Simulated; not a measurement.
# Run report: Ag6N, geometry relaxation (part 2 of 3)

The same run, continued: Ag6N (slab, 14 atoms in the cell); DFT PBE+D3(BJ), scalar-relativistic, plane waves, PAW, no spin polarisation; cutoff 420 eV, 4×4×1 k-mesh, Gaussian smearing of 0.1 eV. The structure derives from an entry of the Crystallography Open Database. The input holds or restrains some coordinates. It belongs to a series of runs on one base structure; here: 1 N2 a cell, tilted, over a bridge Ag-Ag site.

Geometry of the input (Å; fractional positions):
```
5.7607  0.0000  0.0000
-2.8803  4.9889  0.0000
0.0000  0.0000  23.7108
Ag 0.3333  0.1667  0.3374
Ag 0.3333  0.6667  0.3374
Ag 0.8333  0.1667  0.3374
Ag 0.8333  0.6667  0.3374
Ag 0.6667  0.3333  0.4373
Ag 0.6667  0.8333  0.4373
Ag 0.1667  0.3333  0.4373
Ag 0.1667  0.8333  0.4373
Ag 0.0000  0.5000  0.5373
Ag 0.0000  0.0000  0.5373
Ag 0.5000  0.5000  0.5373
Ag 0.5000  0.0000  0.5373
N  0.3247  0.5787  0.6742
N  0.2500  0.5000  0.6317
```

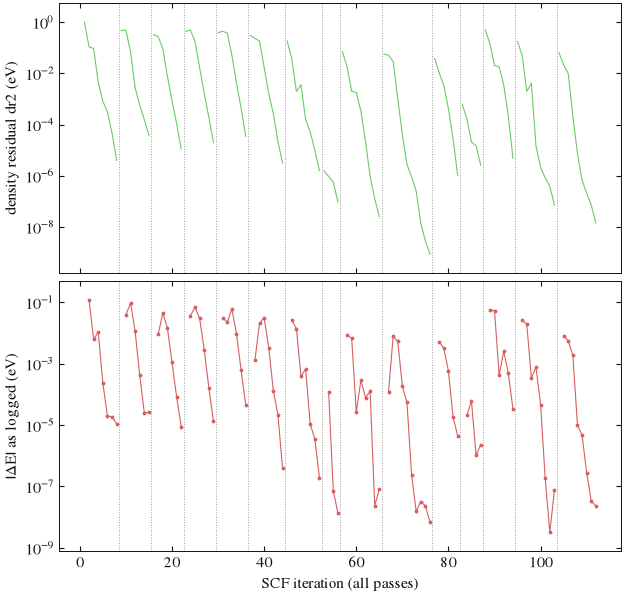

*Convergence of the self-consistent field: density residual dr2 and size of the energy change against the SCF iteration. The dotted lines part the SCF passes of the relaxation: geometry steps, rejected trials and re-solves on a re-selected basis.*

The 15 passes take 4 to 11 iterations each, 112 in all.

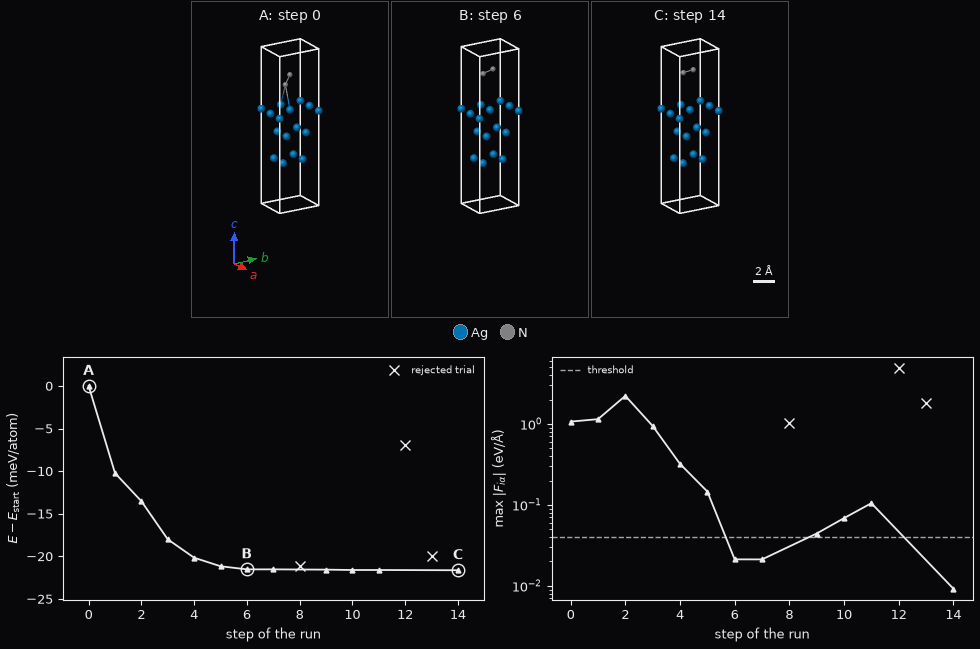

*Frames of the restrained relaxation (ball-and-stick view of the cell of the calculation, with the vacuum cut short, seen slightly off an axis) above the curves, on which the letters mark them (the first geometry is step 0 here and step 1 in the log).*

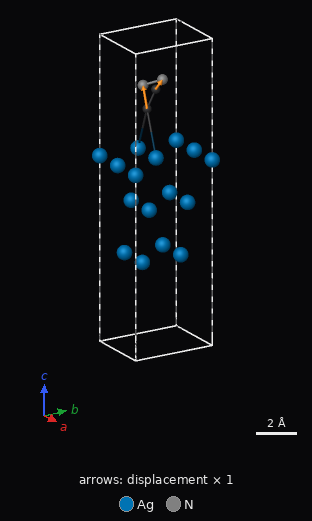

*Start (faint) and end (solid) with the displacements as orange arrows, at true length (ball-and-stick view of the cell of the calculation, with the vacuum cut short, seen slightly off an axis).*

After 14 geometry steps the energy has fallen by 21.6 meV per atom. Largest force component: 1.1 eV/Å at the start, 0.0092 eV/Å at the end. The line search rejected the trial steps at points 8, 12, 13 (counted from 0) and went back. The atom that moves furthest is N14 (1.20 Å). By element the largest moves are N 1.20 Å, Ag 0.01 Å. The cell doesn't change. Among the contacts that change: Ag11–N14 2.663 → 3.825 Å, Ag9–N14 2.663 → 3.607 Å. (Atoms are counted from 1 in the order of the input.)

```
WARN: The output density's exchange-correlation potential varies sharply where the density is thin. Do not read a vacuum level from v_tot or v_xc, or from such a field of the output density. On a cell that repeats whose density bears no net charge and no dipole along the vacuum's axis use v_es (v_loc + v_h of the components); under efield.dipole_correction with no amplitude use v_es + v_field, which holds any external_charges[].barrier, or the levels of the report's work_function block, which leave it out; under a non-zero efield.amplitude the vacuum is tilted and has no level; on a cell that repeats and bears such a dipole with no correction it is tilted too, and efield.dipole_correction with no amplitude gives each side of its ramp a level where efield: is served; in a cell that repeats whose density bears a net charge (total_charge, or a fill off its count) it is curved and has none; of a slab under crystal.periodic whose density bears no net charge use v_es, which has a level on each side, short of where the two are joined; of another it falls or rises all the way out and has none; of a slab beside external_charges read slab_vacuum_level instead, which it has where they leave it neutral. The grid or the basis barely resolves most such structure, and the values can differ between equally converged runs; as a rule a tighter scf.convergence.dr2_threshold does not remove it. Where the density itself ripples (under the LDA too) a higher basis.ecutwfc lessens it. The files hold the spikes' plane waves up to the density's cutoff. Files: v_tot_of_output_density and the like, and their columns of v_z.tsv (output.write_potential); v_xc_of_output_density and the like, and their columns of v_comp_z.tsv (output.write_potential_components). Measured: with its Gaussian average of σ = 0.25 Å subtracted twice, the exchange-correlation potential is over 0.1 eV at 2461 of the grid points where the equally averaged density (valence and model cores) is under 1e-3 e/Å³, and 1.47 eV at the most among them, at an averaged density of 1.0e-3 e/Å³. The input density's (outcome.potential() and, of a run that writes arrays, v_tot and v_xc) is over 0.1 eV, so measured, at 2463 points of its own thin density, 1.47 eV at the most. See output.write_potential in the manual, Limitations
SCF converged after 9 iterations
Free energy (F): -91856.706387 eV
Harris-Foulkes:  -91856.706387 eV  (|F-HF|=3.93e-9)
Internal energy: -91856.637097 eV  (E = F + TS)
E sigma→0 (E₀):  -91856.671742 eV
Entropy (-TS):   -0.069290 eV (-4.949 meV/atom)
Fermi energy:    2.382125 eV
Dipole field:    D = 0.005042 V/Å  (p = 0.018987 e·Å, saw-weighted, corrected)
Work function:   Φ+ = 4.4311 eV   Φ− = 4.5507 eV
Levels:          The Fermi level and band energies are counted from a zero that moves with the ramp; work functions are not
--- Per-component energies (eV) ---
  E_band       = -6262.851473
  E_kinetic    = 6579.973316
  E_local      = -352727.622749  (includes V_loc(G=0)·N_el)
  E_nonlocal   = 1058.487115
  E_hartree    = 173383.599838
  E_xc         = -2329.871957
  E_vxc        = -2958.967708  (∫ρ·V_xc dr)
  E_paw        = -47082.505929  (= ΣΔE_a)
  E_vpaw       = -4983.596155  (= ΣTr[D̂ρ^β])
  E_aug_tail   = 0.004051  (compensation charges beyond the density's cutoff)
  E_efield     = 0.000048  (sawtooth field / dipole correction)
  E_vefield    = 1.653170  (∫n·V_field dr)
  E_ewald      = 129266.331593
  E_disp       = -5.032422  (pairwise vdW)
  E_smearing   = -0.069290  (= −TS)
  E_closure    = -0.000000  (closes the sum)
  Σ components = -91856.706387   (vs F -91856.706387, Δ=0.00e0)
--- Forces (eV/Å), atoms counted from 1 ---
  atom   1  Ag    -0.00084626    -0.00283213     0.00123264
  atom   2  Ag    -0.00022091     0.00078148     0.00228057
  atom   3  Ag     0.00174253    -0.00207820    -0.00156723
  atom   4  Ag     0.00098356     0.00218811     0.00011001
  atom   5  Ag     0.00017536     0.00002022     0.00017518
  atom   6  Ag    -0.00008563    -0.00002725     0.00049537
  atom   7  Ag    -0.00024430     0.00017232    -0.00095763
  atom   8  Ag     0.00000838    -0.00028704     0.00024675
  atom   9  Ag    -0.00018640     0.00042954     0.00183410
  atom  10  Ag    -0.00022161    -0.00114680    -0.00017967
  atom  11  Ag     0.00088358     0.00075366    -0.00001993
  atom  12  Ag    -0.00002505     0.00045290    -0.00144687
  atom  13  N     -0.00379375    -0.00764051    -0.00557014
  atom  14  N      0.00184728     0.00922772     0.00333715
  max |Σ_I F_I| component: 2.97e-5 eV/Å
--- Band table (eV; the first three rows and the last of 10) ---
  k-point 0: bands = ["-89.5599", "-89.5485", "-89.5476", "-89.5468", "-89.3330", "-89.3230", "-89.3196", "-89.3183", "-89.3131", "-89.3081", "-89.3075", "-89.3075", "-53.1087", "-53.1082", "-53.1081", "-53.0548", "-53.0350", "-53.0343", "-53.0332", "-53.0100", "-53.0096", "-53.0091", "-52.9763", "-52.9762", "-52.8834", "-52.8811", "-52.8787", "-52.8690", "-52.8689", "-52.8684", "-52.7931", "-52.7888", "-52.7873", "-52.7844", "-52.7823", "-52.7772", "-52.7763", "-52.7762", "-52.7760", "-52.7736", "-52.7707", "-52.7648", "-52.7641", "-52.7638", "-52.7539", "-52.7536", "-52.7437", "-52.7436", "-21.3234", "-6.6894", "-4.8264", "-4.7498", "-4.7409", "-3.7999", "-3.7920", "-3.7920", "-3.7913", "-3.6821", "-3.6181", "-3.6178", "-3.6161", "-3.4880", "-3.4820", "-3.4802", "-3.4574", "-3.2909", "-3.2897", "-3.2889", "-2.5785", "-2.5774", "-2.5755", "-2.4417", "-2.4405", "-2.4402", "-2.3599", "-2.3101", "-2.3100", "-2.1005", "-2.1003", "-2.0451", "-2.0439", "-2.0419", "-1.9733", "-1.9732", "-1.6541", "-1.4521", "-1.4472", "-1.4445", "-1.2756", "-1.2735", "-1.2503", "-1.2491", "-1.2474", "-1.0184", "-1.0177", "-1.0165", "-0.9425", "-0.9423", "-0.6868", "-0.6866", "-0.6862", "-0.6142", "-0.6127", "-0.5849", "-0.5828", "-0.5814", "-0.4879", "-0.4877", "-0.4873", "-0.2672", "-0.2658", "-0.2641", "-0.2429", "-0.2426", "-0.2419", "1.0475", "2.7487", "2.7520", "2.7533", "2.8051", "3.6973", "3.7078", "3.7100", "4.0568", "4.0657", "4.0685", "4.7479", "4.8286", "6.3824", "6.6085", "6.6139", "6.6390", "6.7101", "7.2648", "7.3508", "7.3685", "7.4452", "8.1078", "8.1362", "8.2062", "8.3712", "8.5754", "10.3281"]
  k-point 1: bands = ["-89.5581", "-89.5497", "-89.5479", "-89.5471", "-89.3319", "-89.3228", "-89.3194", "-89.3179", "-89.3134", "-89.3095", "-89.3078", "-89.3075", "-53.0983", "-53.0978", "-53.0892", "-53.0515", "-53.0368", "-53.0341", "-53.0330", "-53.0202", "-53.0199", "-53.0047", "-52.9960", "-52.9812", "-52.8739", "-52.8688", "-52.8626", "-52.8596", "-52.8592", "-52.8511", "-52.7991", "-52.7942", "-52.7913", "-52.7864", "-52.7860", "-52.7829", "-52.7815", "-52.7779", "-52.7740", "-52.7717", "-52.7714", "-52.7702", "-52.7659", "-52.7646", "-52.7640", "-52.7622", "-52.7582", "-52.7485", "-21.3233", "-6.6995", "-4.7859", "-4.7543", "-4.3690", "-3.6686", "-3.5361", "-3.5265", "-3.5252", "-3.4800", "-3.4555", "-3.4487", "-3.4393", "-3.3685", "-3.3157", "-3.3117", "-3.3094", "-3.1479", "-3.0084", "-3.0064", "-2.5848", "-2.5814", "-2.4858", "-2.4603", "-2.3832", "-2.3266", "-2.3104", "-2.3074", "-2.3029", "-2.1458", "-2.1425", "-2.1011", "-2.0179", "-1.9821", "-1.9449", "-1.8739", "-1.7546", "-1.6752", "-1.6726", "-1.6661", "-1.3909", "-1.3875", "-1.3285", "-1.3220", "-1.2452", "-1.1690", "-1.1669", "-1.1664", "-1.1621", "-0.9534", "-0.9336", "-0.9327", "-0.8545", "-0.8539", "-0.8532", "-0.8053", "-0.7574", "-0.7548", "-0.6609", "-0.6055", "-0.5934", "-0.5646", "-0.5618", "-0.5411", "-0.4754", "-0.4145", "-0.4141", "0.3794", "1.5458", "1.7763", "2.3914", "2.3926", "3.5796", "3.6006", "3.6098", "4.2580", "4.7539", "4.8451", "5.3474", "5.3789", "6.7095", "6.9615", "6.9630", "7.0788", "7.3753", "7.6088", "7.8239", "7.8387", "8.2025", "8.6846", "8.8902", "8.9465", "8.9747", "9.3513", "9.7184"]
  k-point 2: bands = ["-89.5542", "-89.5534", "-89.5480", "-89.5472", "-89.3304", "-89.3222", "-89.3213", "-89.3139", "-89.3135", "-89.3134", "-89.3079", "-89.3075", "-53.0842", "-53.0835", "-53.0447", "-53.0433", "-53.0428", "-53.0424", "-53.0349", "-53.0344", "-53.0336", "-53.0324", "-52.9933", "-52.9926", "-52.8617", "-52.8535", "-52.8465", "-52.8458", "-52.8227", "-52.8147", "-52.8137", "-52.8077", "-52.8072", "-52.8057", "-52.8001", "-52.7997", "-52.7891", "-52.7805", "-52.7795", "-52.7747", "-52.7714", "-52.7694", "-52.7685", "-52.7661", "-52.7647", "-52.7642", "-52.7601", "-52.7598", "-21.3231", "-6.7094", "-4.7823", "-4.7587", "-3.6192", "-3.6144", "-3.4224", "-3.2980", "-3.2940", "-3.2405", "-3.2386", "-3.1092", "-3.1043", "-2.9961", "-2.9941", "-2.9884", "-2.9855", "-2.8387", "-2.8351", "-2.7162", "-2.7114", "-2.4848", "-2.4821", "-2.4356", "-2.4309", "-2.4217", "-2.4174", "-2.2804", "-2.2784", "-2.0149", "-2.0081", "-1.9860", "-1.9856", "-1.8894", "-1.8831", "-1.8677", "-1.8618", "-1.6932", "-1.6926", "-1.6709", "-1.6684", "-1.6655", "-1.6626", "-1.5436", "-1.5434", "-1.4688", "-1.4616", "-1.3898", "-1.3873", "-1.3402", "-1.3346", "-1.2550", "-1.2536", "-1.1941", "-1.1894", "-1.1422", "-1.1403", "-0.9701", "-0.9683", "-0.9342", "-0.9314", "-0.5962", "-0.5933", "-0.5908", "-0.5902", "-0.4214", "-0.4214", "0.0752", "0.0902", "2.2906", "2.2910", "2.6642", "2.6905", "3.5927", "3.5942", "4.6926", "4.7640", "5.3462", "5.4545", "5.8592", "5.8815", "7.5654", "7.8724", "8.1629", "8.1937", "8.5492", "8.6040", "8.6174", "8.7765", "8.8300", "8.8384", "9.0773", "9.0818", "9.7417", "9.8065"]
```

Cost: the PBE+D3(BJ) relaxation behind this (14 atoms in its input) took 5.8 min of wall time on 4 threads of Intel Xeon Platinum 8259CL (Skylake/Cascade Lake), with a peak memory of 2.4 GiB. Launch command: `dft run input.yaml --threads 4 --pin off --max-ram 10240MiB --backend cpu --events-out ev --progress --plain --runs-dir out`. The host was shared, and the program was a development build.
